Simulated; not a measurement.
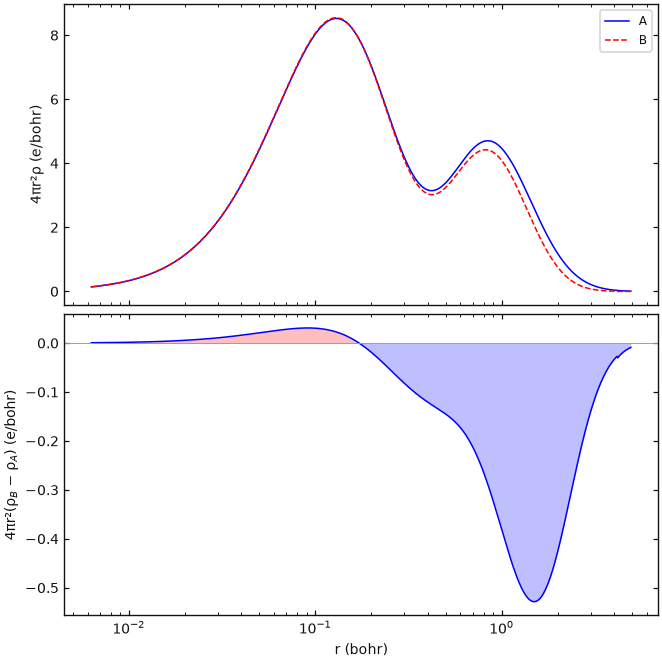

Two charge states of oxygen were computed: O in [He] 2s2 2p4 (open shells shared over both j by 2j + 1); O⁺ in [He] 2s2 2p3 (open shells shared over both j by 2j + 1). Method: Dirac Kohn-Sham, PBEsol, spin-unpolarised, spherical densities, point nucleus; computed with the in-house radial solver.

The plot shows both radial densities and the radial density of run B less that of run A; on the logarithmic r axis, areas aren't charges.

### Which run is A and which is B? Where does the charge move?

A is O in [He] 2s2 2p4 (open shells shared over both j by 2j + 1); B is O⁺ in [He] 2s2 2p3 (open shells shared over both j by 2j + 1). B holds hardly more charge than A anywhere and 1.0 electrons fewer where it is negative (most at r = 1.5 bohr), a net change of −1. The energy of B less that of A is 16.4 eV.

Time and hardware: two timed runs behind this took 0.05 s of wall time each, on one thread (processor not recorded).
